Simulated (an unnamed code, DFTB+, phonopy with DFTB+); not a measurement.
## SnSb (F-43m): cheap methods against DFT phonons

Wanted: phonons of SnSb (F-43m) from tight binding beside DFT, with their cost.

Method: DFT PBEsol, scalar-relativistic, plane waves, PAW (first level), in the unnamed code.

## (1) Set-up

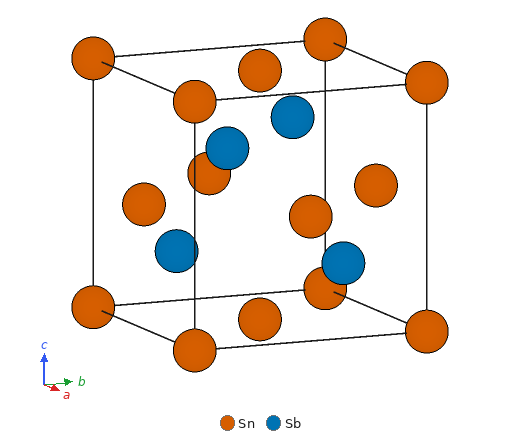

The starting structure, seen slightly off an axis (tin orange, antimony blue). This picture shows the conventional cell, with its axes. Some periodic images of atoms are drawn too.

## (2) A probe with smearing

A cheap run with smearing and empty bands tells whether the crystal has a gap, which sets the smearing width and the k meshes later on.

Contents of input.yaml:

```yaml
crystal:
  lattice:
    - [-3.459226, 0.0, 3.459226]
    - [0.0, 3.459226, 3.459226]
    - [-3.459226, 3.459226, 0.0]
  atoms:
    - { symbol: Sn, position: [0.0, 0.0, 0.0] }
    - { symbol: Sb, position: [0.75, 0.75, 0.75] }
kpoints:
  mp_grid: { grid: [4, 4, 4] }
hamiltonian:
  xc: pbesol
scf:
  occupations: { method: gaussian, width: 0.1 }
output:
  forces: true
  stress: true
  eigenvalues: true
```

Launch:

```console
> dft run input.yaml --threads 2 --pin off --max-ram 5120MiB --backend cpu --events-out ev --progress --plain --runs-dir out
```

Numbers of over 12 decimals in the logs are rounded to 6 here.

The log of the run:

```text
Engine: dft, x86_64-unknown-linux-gnu
Pseudopotentials: kind: paw
Pseudopotential: Sn, paw, valence charge 14, recommended cutoff 420 eV (normal), Sn.paw
Pseudopotential: Sb, paw, valence charge 15, recommended cutoff 420 eV (normal), Sb.paw
Functional definition: PBEsol
  exchange = pbesol_x
  correlation = pbesol_c
Crystal: 2 atoms, lattice volume = 82.788 Å³
Basis set: ecut = 420 eV, 1639 PW (Γ), exchange–correlation on 72×72×72 points (8 copies of the dense FFT grid, shifted against one another)
Bands: 19, of which v1, the nominal top of the filled ones, is band 15 counted from 1 (14 counted from 0)
Symmetry: 24 space group operations
Space group: F-43m (ITA 216), of the structure as read, at distance tolerance 4.4e-5 Å
k-points: 8 of 64 (time reversal used)
Non-local potential: Sn, projectors of the file, l = 0: 2, l = 1: 2, l = 2: 2, l = 3: 2
[...]
E_ewald      = -2359.239673
  E_core_change = 0.616697  (= ΣΔE_core)
  E_smearing   = -0.027930  (= −TS)
  E_closure    = -0.000000  (closes the sum)
  Σ components = -12357.340889   (vs F -12357.340889, Δ=0.00e0)
--- Forces (eV/Å), atoms counted from 1 ---
  atom   1  Sn    -0.00000000    -0.00000000     0.00000000
  atom   2  Sb     0.00000000     0.00000000    -0.00000000
  max |Σ_I F_I| component: 2.08e-16 eV/Å
--- Stress (GPa, compression-positive) ---
       -2.288809       0.000000       0.000000
       -0.000000      -2.288809       0.000000
        0.000000       0.000000      -2.288809
  P = ⅓ Tr σ = -2.2888 GPa (-22.888 kbar)
--- Band table (eV; the first three rows and the last of 8) ---
  k-point 0: bands = [... 11 lower, 2.2724, 4.7803, 4.7803, 4.7803, 7.2007, 7.2007, 7.2007, 10.0577]
  k-point 1: bands = [... 11 lower, 0.5297, 4.3009, 4.3009, 4.7714, 7.8762, 7.8762, 8.5387, 11.4173]
  k-point 2: bands = [... 11 lower, -0.9188, 3.9731, 3.9731, 4.4654, 8.1713, 8.1713, 10.7463, 11.8497]
  k-point 7: bands = [... 11 lower, -1.5579, 2.6491, 2.7147, 7.3217, 7.8977, 8.7646, 9.2757, 12.4510]
[key lines of the parts left out:]
SCF converged after 7 iterations
Free energy (F): -12357.340889 eV
Fermi energy:    6.021064 eV
```

Wall time 0.4 s (2 threads of AMD EPYC 9R45, shared host); peak memory 0.4 GiB.

Numbers from this step:

| Quantity | Value |
| --- | --- |
| pressure | -2.289 GPa |
| volume per atom | 41.39 Å³ |
| gap on the k-mesh | 0 eV |

No gap opens on this mesh, so smearing is kept; the start stands at -2.3 GPa.

## (3) Relaxation

Harmonic phonons need atoms free of forces, and the cell at zero pressure is wanted, so the reference level first brings cell and atoms to rest.

input.yaml, the sections that differ from step 2:

```yaml
kpoints:
  mp_grid: { grid: [10, 10, 10] }
output:
  forces: true
  stress: true
  eigenvalues: true
  write_density: true
  write_potential: true
  elf: true
  volumetric_format: npy
relax:
  adjacent_minimum: "off"
  f_tol: 0.005
  max_steps: 80
  cell: { stress_tol: 0.05 }
# crystal, hamiltonian, scf: as in step 2
```

The log of the run:

```text
[...]
Crystal: 2 atoms, lattice volume = 82.788 Å³
Basis set: ecut = 420 eV, 1639 PW (Γ), exchange–correlation on 72×72×72 points (8 copies of the dense FFT grid, shifted against one another)
Bands: 19, of which v1, the nominal top of the filled ones, is band 15 counted from 1 (14 counted from 0)
Symmetry: 24 space group operations
[...]
k-points: 47 of 1000 (time reversal used)
[...]
SCF iter   1: F=—  HF=-12357.335493 eV  |F-HF|=—  |Δ(HF+E_count)|=         —  Δρ=1.76e-3  dr2=2.10e-3  ethr=1.77e-3  ⟨swp⟩=6.4  Hψ=4723  notcnv=0
[...]
SCF iter   6: F=-12357.332772 eV  HF=-12357.332772 eV  |F-HF|=1.64e-10  |Δ(HF+E_count)|=   2.54e-7  Δρ=5.58e-6  dr2=3.01e-8  ethr=3.45e-10  ⟨swp⟩=10.7  Hψ=6757  notcnv=0
SCF 1 converged in 6 iterations: F = -12357.332772 eV  dr2 = 3.01e-8
[...]
relax step   1: F+E_penalty+E_count = -12357.33277157 eV  Δ(F+E_penalty+E_count) = +0.000e0 eV  max|allowed force component| = 2.220e-16 eV/Å  Δτ_max = 0.0000 Å  P = -1.735 GPa  Ω = 82.788 Å³  (6 SCF iters, dr2 threshold 1.00e-7 eV, accepted)
[...]
relax step   2: F+E_penalty+E_count = -12357.36052145 eV  Δ(F+E_penalty+E_count) = -2.775e-2 eV  max|allowed force component| = 2.313e-16 eV/Å  Δτ_max = 0.0000 Å  P = +0.202 GPa  Ω = 77.462 Å³  energy of the carried Pulay correction = +7.337e-4 eV  (6 SCF iters, dr2 threshold 2.00e-7 eV, accepted)
[...]
relax step   4: F+E_penalty+E_count = -12357.36006511 eV  Δ(F+E_penalty+E_count) = +6.862e-4 eV  max|allowed force component| = 2.035e-16 eV/Å  Δτ_max = 0.0000 Å  P = -0.013 GPa  Ω = 77.984 Å³  stress off target by 1.31e-2 GPa  SCF on the basis re-selected at this cell (its energy is not comparable with the rows above)  (7 SCF iters)
basis re-selected at this cell: Δ(F+E_penalty+E_count) = +6.862e-4 eV, ΔP = +0.001 GPa vs the last step (what re-selecting the basis moved, of the pressure what is left beyond the Pulay correction that the steps carried, after the strain that the cell walked since its last selection, with what the two solves' SCF thresholds leave and, on support functions, any second-order correction that the steps lacked; it is no m [...]
SCF converged after 7 iterations
Free energy (F): -12357.360065 eV
[...]
Internal energy: -12357.347319 eV  (E = F + TS)
E sigma→0 (E₀):  -12357.353692 eV
Entropy (-TS):   -0.012746 eV (-6.373 meV/atom)
Fermi energy:    6.722068 eV
[...]
--- Stress (GPa, compression-positive) ---
       -0.013107       0.000000       0.000000
       -0.000000      -0.013107      -0.000000
        0.000000      -0.000000      -0.013107
  P = ⅓ Tr σ = -0.0131 GPa (-0.131 kbar)
--- Band table (eV; the first three rows and the last of 47) ---
  k-point 0: bands = [... 11 lower, 3.2638, 5.4035, 5.4035, 5.4035, 7.8649, 7.8649, 7.8649, 10.7513]
  k-point 1: bands = [... 11 lower, 2.7447, 5.2797, 5.2797, 5.5627, 8.0412, 8.0412, 8.0618, 11.1797]
  k-point 2: bands = [... 11 lower, 1.7384, 5.0162, 5.0162, 5.5628, 8.4114, 8.4114, 8.8135, 11.9722]
  k-point 46: bands = [... 11 lower, -1.0620, 3.1210, 3.1831, 7.9134, 8.2636, 9.9324, 10.2529, 13.4147]
--- Relaxed structure (3 steps of the walk, 3 accepted, 1 SCFs on fresh bases) ---
  F+E_penalty+E_count = -12357.36006511 eV   max|allowed force component| = 2.035e-16 eV/Å   (the final SCF, on the basis selected at the relaxed cell)
  cell:  # Å, volume = 77.9842 Å³
    - [-3.390982, 0, 3.390982]
    - [0, 3.390982, 3.390982]
    - [-3.390982, 3.390982, 0]
  atoms:
    - { symbol: Sn, position: [0, 0, 0] }
    - { symbol: Sb, position: [0.750000, 0.750000, 0.750000] }
```

Run time: 5.9 s. Hardware: 2 threads; peak memory 0.51 GiB.

The steps of the relaxation:

```tsv
step	energy less that of the first step (eV)	largest force component (eV/Å)	pressure (GPa)	volume (Å³)
1	0.0000	0.0000	-1.73	82.79
2	-0.0277	0.0000	0.20	77.46
3	-0.0280	0.0000	-0.01	77.98
4*	-0.0273	0.0000	-0.01	77.98
```

Relaxation steps marked * repeat the geometry before them on a plane-wave basis chosen anew for their cell, so energy and pressure can jump there.

Forces are held to the 24 operations that the run works with; a distortion that breaks them can't arise in this run.

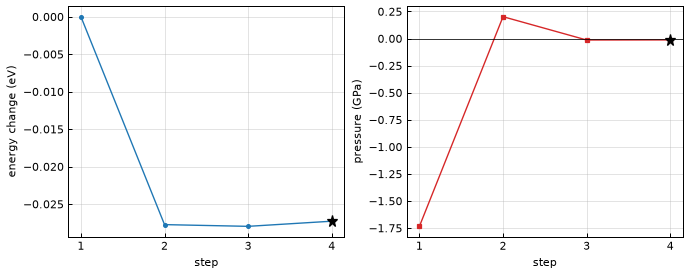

Energy and pressure along the relaxation. Stars mark steps on a basis chosen anew.

```tsv
conventional cell, symmetrised	before	after	change
a (Å)	6.918	6.782	-2.0 %
b (Å)	6.918	6.782	-2.0 %
c (Å)	6.918	6.782	-2.0 %
volume (Å³/atom)	41.39	38.99	-5.8 %
```

The relaxed structure:

```xyz
2
Lattice="-3.3910 0.0000 3.3910 0.0000 3.3910 3.3910 -3.3910 3.3910 0.0000" Properties=species:S:1:pos:R:3 pbc="T T T"
Sn    0.0000    0.0000    0.0000
Sb   -5.0865    5.0865    5.0865
```

Worked out from the results:

- pressure: -0.01311 GPa
- volume per atom: 38.99 Å³

## (4) Tight relaxation

Linear response wants forces and stress near zero, so the relaxation is tightened. Mesh or smearing change with it, which can move the cell a little.

Contents of input.yaml:

```yaml
crystal:
  lattice:
    - [-3.3909823327, 0.0, 3.3909823327]
    - [0.0, 3.3909823327, 3.3909823327]
    - [-3.3909823327, 3.3909823327, 0.0]
  atoms:
    - { symbol: Sn, position: [0.0, 0.0, 0.0] }
    - { symbol: Sb, position: [0.75, 0.75, 0.75] }
kpoints:
  mp_grid: { grid: [12, 12, 12] }
hamiltonian:
  xc: pbesol
scf:
  occupations: { method: methfessel_paxton, width: 0.15 }
output:
  forces: true
  stress: true
  eigenvalues: true
relax:
  adjacent_minimum: "off"
  f_tol: 0.001
  max_steps: 60
  cell: { stress_tol: 0.01 }
```

The log of the run:

```text
[...]
Crystal: 2 atoms, lattice volume = 77.984 Å³
Basis set: ecut = 420 eV, 1471 PW (Γ), exchange–correlation on 72×72×72 points (8 copies of the dense FFT grid, shifted against one another)
Bands: 19, of which v1, the nominal top of the filled ones, is band 15 counted from 1 (14 counted from 0)
Symmetry: 24 space group operations
[...]
k-points: 72 of 1728 (time reversal used)
[...]
SCF iter   1: F=—  HF=-12357.359812 eV  |F-HF|=—  |Δ(HF+E_count)|=         —  Δρ=1.85e-3  dr2=3.42e-3  ethr=1.77e-3  ⟨swp⟩=5.8  Hψ=6954  notcnv=0
[...]
SCF iter   6: F=-12357.356396 eV  HF=-12357.356396 eV  |F-HF|=4.60e-8  |Δ(HF+E_count)|=   3.76e-7  S|Δr|=    0.00e0  Δρ=1.35e-5  dr2=9.37e-8  ethr=3.45e-10  ⟨swp⟩=4.5  Hψ=7119  notcnv=0
SCF 1 converged in 6 iterations: F = -12357.356396 eV  dr2 = 9.37e-8
[...]
relax step   1: F+E_penalty+E_count = -12357.35639620 eV  Δ(F+E_penalty+E_count) = +0.000e0 eV  max|allowed force component| = 1.688e-16 eV/Å  Δτ_max = 0.0000 Å  P = -0.192 GPa  Ω = 77.984 Å³  (6 SCF iters, dr2 threshold 1.00e-7 eV, accepted)
[...]
relax step   2: F+E_penalty+E_count = -12357.35674700 eV  Δ(F+E_penalty+E_count) = -3.508e-4 eV  max|allowed force component| = 2.128e-16 eV/Å  Δτ_max = 0.0000 Å  P = +0.038 GPa  Ω = 77.430 Å³  energy of the carried Pulay correction = +8.244e-5 eV  (4 SCF iters, dr2 threshold 9.20e-8 eV, accepted)
[...]
relax step   4: F+E_penalty+E_count = -12357.35667732 eV  Δ(F+E_penalty+E_count) = +6.686e-5 eV  max|allowed force component| = 1.943e-16 eV/Å  Δτ_max = 0.0000 Å  P = -0.000 GPa  Ω = 77.521 Å³  stress off target by 8.34e-5 GPa  SCF on the basis re-selected at this cell (its energy is not comparable with the rows above)  (6 SCF iters)
[...]
SCF converged after 6 iterations
Stability not checked: this state was not tested for a lower state beside it, because cold or Methfessel-Paxton smearing, or corrected tetrahedra, fill the levels in a way that the test cannot read (fill_not_monotonic; see scf.lower_state_search)
Free energy (F): -12357.356677 eV
[...]
Internal energy: -12357.354876 eV  (E = F + TS)
E sigma→0 (E₀):  -12357.356227 eV
Entropy (-TS):   -0.001801 eV (-0.901 meV/atom)
Fermi energy:    6.850986 eV
[...]
--- Stress (GPa, compression-positive) ---
       -0.000083       0.000000       0.000000
        0.000000      -0.000083      -0.000000
        0.000000      -0.000000      -0.000083
  P = ⅓ Tr σ = -0.0001 GPa (-0.001 kbar)
--- Band table (eV; the first three rows and the last of 72) ---
  k-point 0: bands = [... 11 lower, 3.3525, 5.4577, 5.4577, 5.4577, 7.9255, 7.9255, 7.9255, 10.8127]
  k-point 1: bands = [... 11 lower, 2.9658, 5.3683, 5.3683, 5.5929, 8.0525, 8.0525, 8.0568, 11.1213]
  k-point 2: bands = [... 11 lower, 2.1569, 5.1607, 5.1607, 5.6606, 8.3476, 8.3476, 8.5691, 11.8068]
  k-point 71: bands = [... 11 lower, -1.0191, 3.1228, 3.1903, 8.2357, 8.7775, 9.4987, 10.0240, 13.5084]
--- Relaxed structure (3 steps of the walk, 3 accepted, 1 SCFs on fresh bases) ---
[...]
cell:  # Å, volume = 77.5215 Å³
    - [-3.384262, 0, 3.384262]
    - [0, 3.384262, 3.384262]
    - [-3.384262, 3.384262, 0]
  atoms:
    - { symbol: Sn, position: [0, 0, 0] }
    - { symbol: Sb, position: [0.75, 0.75, 0.75] }
```

Run time: 8 s. Hardware: 2 threads; peak memory 0.53 GiB.

Step by step:

```tsv
step	energy less that of the first step (eV)	largest force component (eV/Å)	pressure (GPa)	volume (Å³)
1	0.0000	0.0000	-0.19	77.98
2	-0.0004	0.0000	0.04	77.43
3	-0.0003	0.0000	0.00	77.52
4*	-0.0003	0.0000	0.00	77.52
```

Relaxation steps marked * repeat the geometry before them on a plane-wave basis chosen anew for their cell, so energy and pressure can jump there.

The run keeps the 24 symmetry operations that it works with, so distortions that break them were not tested.

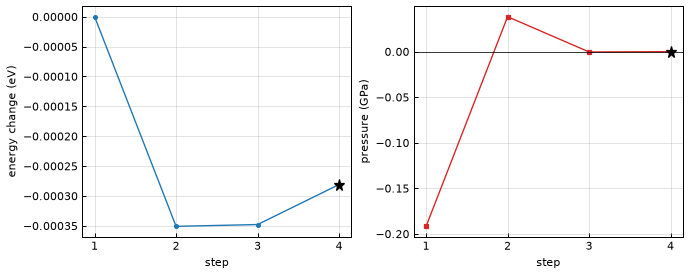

Energy and pressure along the relaxation. Stars mark steps on a basis chosen anew.

```tsv
conventional cell, symmetrised	before	after	change
a (Å)	6.782	6.769	-0.2 %
b (Å)	6.782	6.769	-0.2 %
c (Å)	6.782	6.769	-0.2 %
volume (Å³/atom)	38.99	38.76	-0.6 %
```

Final coordinates:

```xyz
2
Lattice="-3.3843 0.0000 3.3843 0.0000 3.3843 3.3843 -3.3843 3.3843 0.0000" Properties=species:S:1:pos:R:3 pbc="T T T"
Sn    0.0000    0.0000    0.0000
Sb   -5.0764    5.0764    5.0764
```

Worked out from the results:

```
pressure        : -8.34e-5 GPa
volume per atom : 38.76 Å³
```

The pressure is down to 8.3e-5 GPa, small enough for phonons.

## (5) Linear response in the unnamed code

Linear response needs no supercell and no finite shift, so it serves as the reference.

Contents of input.yaml:

```yaml
crystal:
  lattice:
    - [-3.3842622953, 0.0, 3.3842622953]
    - [0.0, 3.3842622953, 3.3842622953]
    - [-3.3842622953, 3.3842622953, 0.0]
  atoms:
    - { symbol: Sn, position: [0.0, 0.0, 0.0] }
    - { symbol: Sb, position: [0.75, 0.75, 0.75] }
kpoints:
  mp_grid: { grid: [12, 12, 12] }
hamiltonian:
  xc: pbesol
scf:
  occupations: { method: methfessel_paxton, width: 0.15 }
output:
  eigenvalues: true
phonons:
  method: dfpt
  qmesh: [3, 3, 3]
  temperatures: { t_max: 1000, t_step: 50 }
  qpath:
    path:
      - [[0.0, 0.0, 0.0], [0.0, 0.5, 0.5], [0.0, 0.625, 0.375]]
      - [[-0.375, 0.375, 0.0], [0.0, 0.0, 0.0], [0.0, 0.5, 0.0], [-0.25, 0.5, 0.25], [0.0, 0.5, 0.5]]
    npoints: 12
```

The log of the run:

```text
[...]
Crystal: 2 atoms, lattice volume = 77.521 Å³
Basis set: ecut = 420 eV, 1459 PW (Γ), exchange–correlation on 64×64×64 points (8 copies of the dense FFT grid, shifted against one another)
Bands: 19, of which v1, the nominal top of the filled ones, is band 15 counted from 1 (14 counted from 0)
Symmetry: 24 space group operations
k-points: 72 of 1728 (time reversal used)
[...]
SCF iter   1: F=—  HF=-12357.360158 eV  |F-HF|=—  |Δ(HF+E_count)|=         —  Δρ=1.86e-3  dr2=3.51e-3  ethr=1.77e-3  ⟨swp⟩=5.9  Hψ=6974  notcnv=0
[...]
SCF iter  10: F=-12357.356677 eV  HF=-12357.356677 eV  |F-HF|=3.64e-12  |Δ(HF+E_count)|=  1.82e-11  S|Δr|=    0.00e0  Δρ=2.18e-8  dr2=2.67e-13  ethr=1.00e-12  ⟨swp⟩=6.3  Hψ=6231  notcnv=0
SCF 1 converged in 10 iterations: F = -12357.356677 eV  dr2 = 2.67e-13
[...]
phonons: the bands overlap, so this run is a metal and interpolates without the dipole-dipole term. If the crystal is really an insulator or semiconductor, its LO-TO splitting is missing
NSCF: frozen V_eff on 72 k-points
WARN: eigensolver did not converge in 2 slots of this pass, the one above among them; of largest residual over every band (k=15): 1 band(s) unlocked (lowest unlocked band 18, counted from 0; max residual 4.55e-6 eV among the unlocked bands, 4.55e-6 eV over every band); of lowest unlocked band (k=15): band 18
[...]
DFPT response loops at q = (0, 0, 0) (fractional): preconditioner auto → Kerker (q_TF=auto, 2.316 Å⁻¹) (partly filled bands, converged f_vac=0.113); β = 1.00, the filter's whole step (`scf.mixing.beta` (0.50) is not read by the response loops under this deck's `scf.mixing.preconditioner`; to damp them name `kerker` or `kerker_dos`, under which they read `scf.mixing.beta`, and type it under 1.00, their step now; both keys bind the ground state too); Broyden in place of MSR1
[...]
SCF converged after 10 iterations
[...]
Free energy (F): -12357.356677 eV
[...]
Internal energy: -12357.354876 eV  (E = F + TS)
E sigma→0 (E₀):  -12357.356227 eV
Entropy (-TS):   -0.001801 eV (-0.901 meV/atom)
Fermi energy:    6.850986 eV
[...]
--- Band table (eV; the first three rows and the last of 72) ---
  k-point 0: bands = [... 11 lower, 3.3525, 5.4577, 5.4577, 5.4577, 7.9255, 7.9255, 7.9255, 10.8127]
  k-point 1: bands = [... 11 lower, 2.9658, 5.3683, 5.3683, 5.5929, 8.0525, 8.0525, 8.0568, 11.1213]
  k-point 2: bands = [... 11 lower, 2.1569, 5.1607, 5.1607, 5.6606, 8.3476, 8.3476, 8.5691, 11.8068]
  k-point 71: bands = [... 11 lower, -1.0191, 3.1228, 3.1903, 8.2357, 8.7775, 9.4987, 10.0240, 13.5084]
--- Phonons (Γ-DFPT): 2 representative perturbations + reference (Σ response iterations 6) ---
  ASR residual: 6.165e-5 → 0.000e0 eV/Å²; symmetrization residual: 4.063e-5 eV/Å²
  ASR residual per site (eV/Å²): 6.17e-5 3.05e-5
  Γ frequencies (cm⁻¹): 0.00 0.00 0.00 136.16 136.16 136.16
--- Phonons (arbitrary-q DFPT): 4 irreducible q on the 3×3×3 mesh ---
  q = [0.0000, 0.0000, 0.0000] (star 1, of the zone-centre solve; hermiticity 1.98e-5, symmetrization 1.49e-11): -0.00 0.00 0.00 136.16 136.16 136.16
  q = [0.0000, 0.0000, 0.3333] (star 8, 2 solved perturbations on 936 of 1728 k-point pairs; hermiticity 4.45e-6, symmetrization 3.24e-9): -14.44 -14.44 34.22 115.54 140.72 140.72
  q = [0.0000, 0.3333, 0.3333] (star 6, 4 solved perturbations in 1608 linear systems a pass and spin channel, the states on 510 of 1728 k-point pairs; hermiticity 1.15e-5, symmetrization 4.23e-8): -13.36 -13.36 51.78 108.90 137.37 137.37
[...]
sum rule: each row above includes the acoustic sum rule's correction from the zone centre's row sums; it moved no ω² by more than (0.38 cm⁻¹)²
  mesh force constants: q→R imaginary residual 1.86e-16; ASR residual 6.165e-5 → 0.000e0 eV/Å²; symmetrization residual 1.554e-15 eV/Å²
  interpolated dispersion: 74 rows × 6 modes
  density of states and harmonic sums: on the 18×18×18 q-mesh, interpolated from the force constants of a 3×3×3 supercell (no non-analytic term)
  largest difference from the sums on the solved wave vectors: F 2.52e-1 eV, S 3.17e-4 and C_V 6.54e-5 eV/K
  zero-point energy: 0.026645 eV/cell   skipped modes (ω ≤ 0): 255, of them read as no rigid motion or as one in doubt: 252 (1.277e0 modes/cell left out, lowest -31.63 cm⁻¹)   left out of the sums: 2.13e-1 of the cell's modes: C_V's classical limit lies that fraction below 3 k_B per atom; for a crystal, a wire or a layer, F and S can be off by more, and a phonons.interpolated_qmesh denser along its periods is the remedy for the sampling
```

Run time: 2.3 min. Hardware: 2 threads; peak memory 3.2 GiB; 4.6 min of CPU time.

Worked out from the results:

| Property | Result |
| --- | --- |
| sum-rule residual before enforcement | 6.17e-5 eV/Å² |
| lowest frequency on the path | -31.63 cm⁻¹ |
| share of modes beyond 3i cm⁻¹ on the dense interpolated mesh | 0.2116 |
| highest optical zone-centre mode (no LO-TO term) | 136.2 cm⁻¹ |
| lowest optical zone-centre mode | 136.2 cm⁻¹ |
| lowest mode on the q mesh (acoustic ones at the zone centre apart) | -21.07 cm⁻¹ |

Frequencies (cm⁻¹) at each irreducible wavevector; negative means imaginary. Frequencies by wavevector:

```tsv
q (fractions)	star	mode 1	mode 2	mode 3	mode 4	mode 5	mode 6
0 0 0	1	0	0	0	136.2	136.2	136.2
0 0 0.3333	8	-14.44	-14.44	34.22	115.5	140.7	140.7
0 0.3333 0.3333	6	-13.36	-13.36	51.78	108.9	137.4	137.4
0 0.3333 -0.3333	12	-21.07	-6.89	53.57	106.2	109.8	132.7
```

No LO-TO term; unit eigenvectors of the mass-weighted matrix. Modes at Γ, with each element's share of the kinetic energy:

```tsv
mode	frequency (cm⁻¹)	symmetry	Sn %	Sb %
1	0.0	T2	49	51
2	0.0	T2	49	51
3	0.0	T2	49	51
4	136.2	T2	51	49
5	136.2	T2	51	49
6	136.2	T2	51	49
```

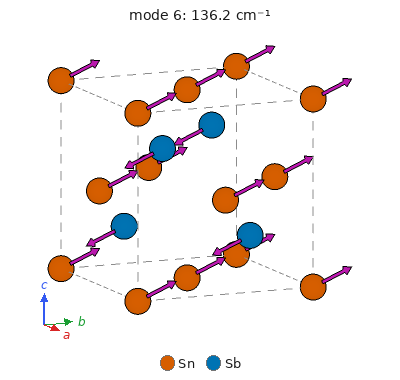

Displacement patterns of mode 6 at Γ; arrows are exaggerated. Some periodic images of atoms are drawn too.

The lowest mode on the 3×3×3 mesh, acoustic ones at Γ apart, is imaginary, 21i cm⁻¹.

[end of part 1 of 3]

[Host names and launcher messages were left out of these logs when they were recorded.]

[Logs are printed without paths, hosts, clocks, repeated set-up lines and the standing remarks that a program may print on its own settings, such as how far it seeks lower states.]

[Hosts, paths, dates, database ids (printed as entryN), source tags and the programs' standing remarks are cut or masked in the printed files.]
